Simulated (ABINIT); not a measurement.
## CuPd: optical-spectrum calculation (part 1 of 2)

The run: optical-spectrum calculation of CuPd (2 atoms in the cell). Method and program: Kohn-Sham DFT of a periodic cell, PBEsol, PseudoDojo NC SR PBEsol v0.4.1 standard, no spin polarisation (ABINIT 10.8.3).

The structure derives from an entry of the Crystallography Open Database.

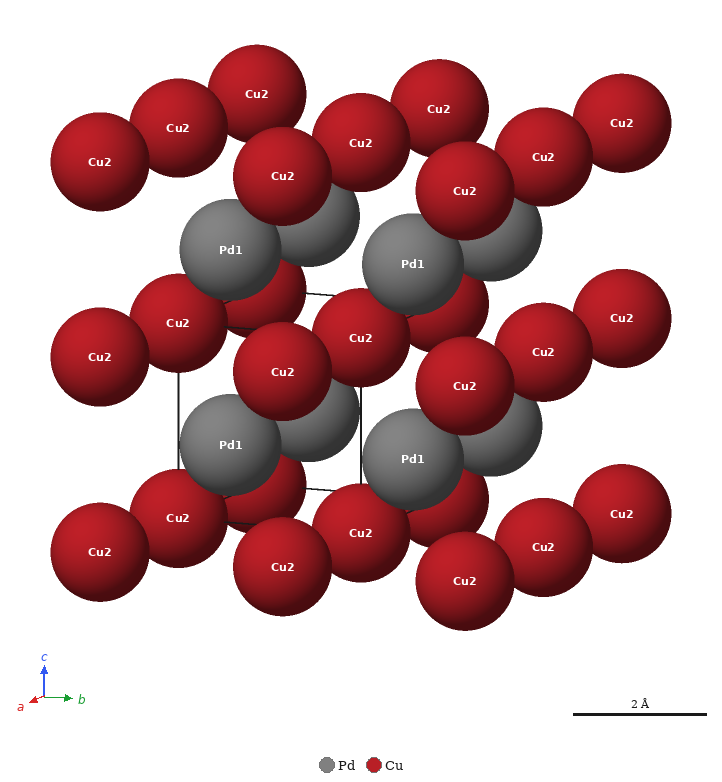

Figure 1. The structure as given in the input (spheres-only view of the cell of the calculation, repeated 2 × 2 × 2, seen slightly off an axis; atoms are numbered from 1 in the order of the input). An atom can appear more than once, as a periodic image.

## Input file
```
# Datasets
ndtset 3

# Pseudopotentials
pp_dirpath "./"
pseudos "Pd.upf, Cu.upf"

# Structure
acell 2.988 2.988 2.988 Angstrom
rprim
     1.0000000000     0.0000000000     0.0000000000
     0.0000000000     1.0000000000     0.0000000000
     0.0000000000     0.0000000000     1.0000000000
ntypat 2
znucl 46 29
natom 2
typat 1 2
xred
            1/2            1/2            1/2
            0.0            0.0            0.0

# Plane-wave basis
ecut 42.0

# k points
ngkpt 16 16 16
nshiftk 1
shiftk 0.5 0.5 0.5
istwfk *1

# Exchange and correlation
ixc -116133

# Bands and occupations
occopt 6
tsmear 0.1 eV

# SCF cycle
nstep 80

# Output
iomode 3
prteig 0
prtebands 0

# Dataset 1: ground state
nband1 23
tolvrs1 1.0e-12
prtden1 1
prtwf1 0
kptopt1 1

# Dataset 2: empty bands at fixed density
iscf2 -3
getden2 1
nband2 28
nbdbuf2 4
tolwfr2 1.0e-12
nstep2 120
prtden2 0
kptopt2 1

# Dataset 3: wave functions and velocity matrix elements in the full zone
optdriver3 8
wfk_task3 "wfk_optics_fullbz"
getwfk3 2
nband3 24
kptopt3 1
prtevk3 1
inclvkb3 2
```

## File optic.abi
```
&FILES
 ddkfile_1 = 'runo_DS3_1_EVK.nc',
 ddkfile_2 = 'runo_DS3_2_EVK.nc',
 ddkfile_3 = 'runo_DS3_3_EVK.nc',
 wfkfile = 'runo_DS3_WFK.nc'
/
&PARAMETERS
 broadening = 0.001837,
 domega = 0.002,
 maxomega = 0.8,
 scissor = 0.000000,
 tolerance = 0.002
/
&COMPUTATIONS
 num_lin_comp = 1,
 lin_comp = 11,
 num_nonlin_comp = 0
/
```

Machine: 4 threads of Intel Xeon (Granite Rapids), 16 GiB of memory available, shared host.

Launched with:
```bash
mpirun --bind-to none -np 4 abinit run.abi > log 2>&1
optic optic.abi > optic.log 2>&1
```

## Output
```
.Version 10.8.3 of ABINIT
 DATASET    1 : space group Pm -3 m (#221); Bravais cP (primitive cubic)
================================================================================
 Values of the parameters that define the memory need for DATASET  1.
     intxc =       0    ionmov =       0      iscf =       7    lmnmax =       6
     lnmax =       6     mgfft =      36  mpssoang =       3    mqgrid =    3001
     natom =       2  nloc_mem =       1    nspden =       1   nspinor =       1
    nsppol =       1      nsym =      48    n1xccc =    2501    ntypat =       2
    occopt =       6   xclevel =       2
       mpw =        2359          nfft =       46656          nkpt =         120
================================================================================
================================================================================

 DATASET    2 : space group Pm -3 m (#221); Bravais cP (primitive cubic)
================================================================================
 Values of the parameters that define the memory need for DATASET  2.
     intxc =       0    ionmov =       0      iscf =      -3    lmnmax =       6
     lnmax =       6     mgfft =      36  mpssoang =       3    mqgrid =    3001
     natom =       2  nloc_mem =       1    nspden =       1   nspinor =       1
    nsppol =       1      nsym =      48    n1xccc =    2501    ntypat =       2
    occopt =       6   xclevel =       2
       mpw =        2359          nfft =       46656          nkpt =         120
================================================================================
================================================================================

 DATASET    3 : space group Pm -3 m (#221); Bravais cP (primitive cubic)
================================================================================
 Values of the parameters that define the memory need for DATASET  3.
     intxc =       0    ionmov =       0      iscf =       7    lmnmax =       6
     lnmax =       6     mgfft =      36  mpssoang =       3    mqgrid =    3001
     natom =       2  nloc_mem =       1    nspden =       1   nspinor =       1
    nsppol =       1      nsym =      48    n1xccc =    2501    ntypat =       2
    occopt =       6   xclevel =       2
       mpw =        2359          nfft =       46656          nkpt =         120
================================================================================
================================================================================

--------------------------------------------------------------------------------
------------- Echo of variables that govern the present computation ------------
--------------------------------------------------------------------------------
 -outvars: echo values of preprocessed input variables --------
            acell      5.6465016642E+00  5.6465016642E+00  5.6465016642E+00 Bohr
              amu      1.06420000E+02  6.35460000E+01
             ecut      4.20000000E+01 Hartree
           getden1          0
           getden2          1
           getden3          0
           getwfk1          0
           getwfk2          0
           getwfk3          2
             iscf1          7
             iscf2         -3
             iscf3          7
              ixc     -116133
           jdtset        1    2    3
                       outvar_i_n : Printing only first  50 k-points.
         kptrlatt       16    0    0      0   16    0      0    0   16
          kptrlen      9.03440266E+01
            natom           2
            nband1         23
            nband2         28
            nband3         24
           nbdbuf1          0
           nbdbuf2          4
           nbdbuf3          0
           ndtset           3
            ngfft          36      36      36
             nkpt         120
            nstep1         80
            nstep2        120
            nstep3         80
             nsym          48
           ntypat           2
                       prtocc : prtvol=0, do not print more k-points.
                       prtocc : prtvol=0, do not print more k-points.
                       prtocc : prtvol=0, do not print more k-points.
           occopt           6
        optdriver1          0
        optdriver2          0
        optdriver3          8
           prtden1          1
           prtden2          0
           prtden3          1
        prtebands           0
           prteig           0
           prtevk1          0
           prtevk2          0
           prtevk3          1
            prtwf1          0
            prtwf2          1
            prtwf3          1
           shiftk      5.00000000E-01  5.00000000E-01  5.00000000E-01
          spgroup         221
           tolvrs1     1.00000000E-12
           tolvrs2     0.00000000E+00
           tolvrs3     0.00000000E+00
           tolwfr1     0.00000000E+00
           tolwfr2     1.00000000E-12
           tolwfr3     0.00000000E+00
           tsmear      3.67493222E-03 Hartree
            typat      1  2
         wfk_task1          0
         wfk_task2          0
         wfk_task3          7
                       outvars : Printing only first  50 k-points.
           xangst      1.4940000000E+00  1.4940000000E+00  1.4940000000E+00
                       0.0000000000E+00  0.0000000000E+00  0.0000000000E+00
            xcart      2.8232508321E+00  2.8232508321E+00  2.8232508321E+00
                       0.0000000000E+00  0.0000000000E+00  0.0000000000E+00
             xred      5.0000000000E-01  5.0000000000E-01  5.0000000000E-01
                       0.0000000000E+00  0.0000000000E+00  0.0000000000E+00
            znucl       46.00000   29.00000

================================================================================

 chkinp: Checking input parameters for consistency, jdtset=   1.

 chkinp: Checking input parameters for consistency, jdtset=   2.

 chkinp: Checking input parameters for consistency, jdtset=   3.

================================================================================
== DATASET  1 ==================================================================

--- !DatasetInfo
iteration_state: {dtset: 1, }
dimensions: {natom: 2, nkpt: 120, mband: 23, nsppol: 1, nspinor: 1, nspden: 1, mpw: 2359, }
cutoff_energies: {ecut:  42.0, pawecutdg:  -1.0, }
electrons: {nelect:   3.70000000E+01, charge:   0.00000000E+00, occopt:   6.00000000E+00, tsmear:   3.67493222E-03, }
meta: {optdriver: 0, ionmov: 0, optcell: 0, iscf: 7, paral_kgb: 0, }
...

 Real(R)+Recip(G) space primitive vectors, cartesian coordinates (Bohr,Bohr^-1):
 R(1)=  5.6465017  0.0000000  0.0000000  G(1)=  0.1771008  0.0000000  0.0000000
 R(2)=  0.0000000  5.6465017  0.0000000  G(2)=  0.0000000  0.1771008  0.0000000
 R(3)=  0.0000000  0.0000000  5.6465017  G(3)=  0.0000000  0.0000000  0.1771008
 Unit cell volume ucvol=  1.8002731E+02 bohr^3
 Angles (23,13,12)=  9.00000000E+01  9.00000000E+01  9.00000000E+01 degrees

 getcut: wavevector=  0.0000  0.0000  0.0000  ngfft=  36  36  36
         ecut(hartree)=     42.000   => boxcut(ratio)=   2.18541

--- Pseudopotential description ------------------------------------------------
- pspini: atom type   1  psp file is ./Pd.upf
  46.00000  18.00000  180301                  znucl, zion, pspdat
12 -116133 2 -1 1238                          pspcod,pspxc,lmax,lloc,mmax
     nproj     2     2     2

- pspini: atom type   2  psp file is ./Cu.upf
  29.00000  19.00000  180301                  znucl, zion, pspdat
12 -116133 2 -1 1492                          pspcod,pspxc,lmax,lloc,mmax
     nproj     2     2     2

   1.76887752E+03                                ecore*ucvol(ha*bohr**3)
--------------------------------------------------------------------------------

================================================================================

--- !BeginCycle
iteration_state: {dtset: 1, }
solver: {iscf: 7, nstep: 80, nline: 4, wfoptalg: 0, }
tolerances: {tolvrs: 1.00E-12, }
...

     iter   Etot(hartree)      deltaE(h)  residm     vres2
 ETOT  1  -323.73540524149    -3.237E+02 3.871E-01 5.765E+02
 ETOT  2  -323.83526488404    -9.986E-02 9.897E-02 1.570E+03
 ETOT  3  -324.31638633107    -4.811E-01 1.550E-02 3.496E+01
 ETOT  4  -324.31961617222    -3.230E-03 6.180E-03 3.755E+01
 ETOT  5  -324.31101378184     8.602E-03 2.608E-03 7.915E+01
 ETOT  6  -324.32765746062    -1.664E-02 1.167E-03 4.166E-01
 ETOT  7  -324.32772928441    -7.182E-05 1.044E-03 1.047E-02
 ETOT  8  -324.32773237002    -3.086E-06 4.032E-04 5.909E-04
 ETOT  9  -324.32773252341    -1.534E-07 2.760E-04 4.717E-06
 ETOT 10  -324.32773252505    -1.631E-09 1.034E-04 4.303E-07
 ETOT 11  -324.32773252512    -7.350E-11 7.450E-05 3.798E-10
 ETOT 12  -324.32773252513    -7.276E-12 2.887E-05 2.187E-11
 ETOT 13  -324.32773252513    -3.297E-12 7.213E-05 4.421E-14

 At SCF step   13       vres2   =  4.42E-14 < tolvrs=  1.00E-12 =>converged.

 Cartesian components of stress tensor (hartree/bohr^3)
  sigma(1 1)=  1.88836069E-04  sigma(3 2)=  0.00000000E+00
  sigma(2 2)=  1.88836069E-04  sigma(3 1)=  0.00000000E+00
  sigma(3 3)=  1.88836069E-04  sigma(2 1)=  0.00000000E+00
```
